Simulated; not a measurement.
# The crystal structure of TiBrO

TiBrO in the orthorhombic space group Pmmn; a = 3.339 Å, b = 4.008 Å and c = 8.190 Å. The picture shows the structure after relaxing cell and atoms with PBEsol.

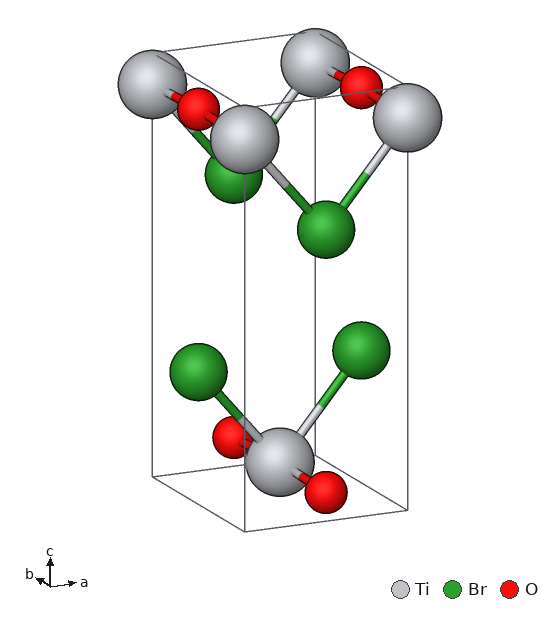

An atom on a face belongs half to this cell, one on an edge a quarter and one at a corner an eighth, since the neighbouring cells share it. That gives:

```
element       place  drawn  share of each  atoms
     Ti  on an edge      4            1/4      1
     Ti      inside      1              1      1
     Br   on a face      4            1/2      2
      O   on a face      4            1/2      2
```

So the cell holds 2 Ti, 2 Br and 2 O, which is two formula units of TiBrO.

Its volume is 109.60 Å³ and the atoms in it weigh 287.54 u, so the density is 287.54 × 1.6605 / 109.60 = 4.36 g/cm³.

Cost of the run (cell relaxation, PBEsol, TiBrO, 12 atoms, k-mesh 6×12×6, cutoff 420 eV): 13 min of wall time on 4 threads of Arm Neoverse V1, shared host.
